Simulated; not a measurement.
# Structure of Ba₄As₃

Ba₄As₃ in the cubic space group I4̄3d, with a = 9.988 Å. The picture shows the structure after relaxing cell and atoms with r²SCAN.

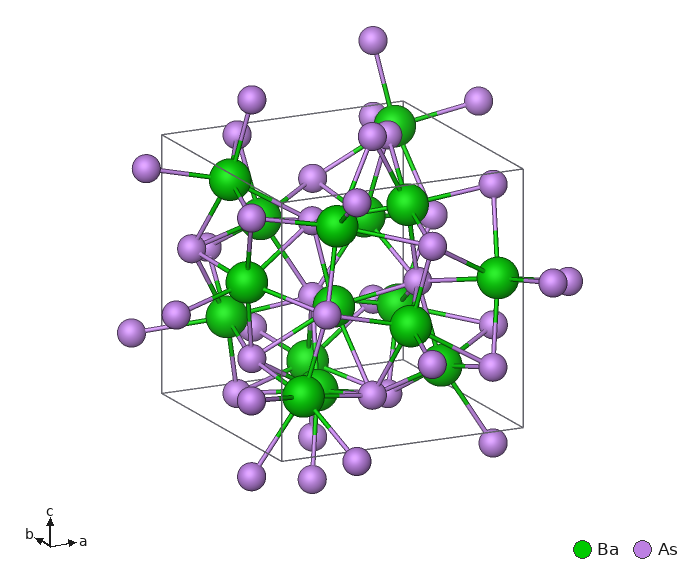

The frame is the conventional cell. Atoms beyond the cell are drawn where they complete the neighbours of those inside.

Around each Ba lie six As, three at 3.31 Å and three at 3.61 Å. Each As is bound to eight Ba. The bonds link all atoms into one three-dimensional net.

With 4 formula units in a cell of 996.4 Å³ the density is 5.16 g/cm³. Whether Ba₄As₃ takes this structure at room conditions isn't tested here.

Cost of the run (cell relaxation, r2SCAN, Ba4As3, 14 atoms, k-mesh 6×6×6, cutoff 500 eV): 3.3 min of wall time on 4 threads of Arm Neoverse V1, shared host.
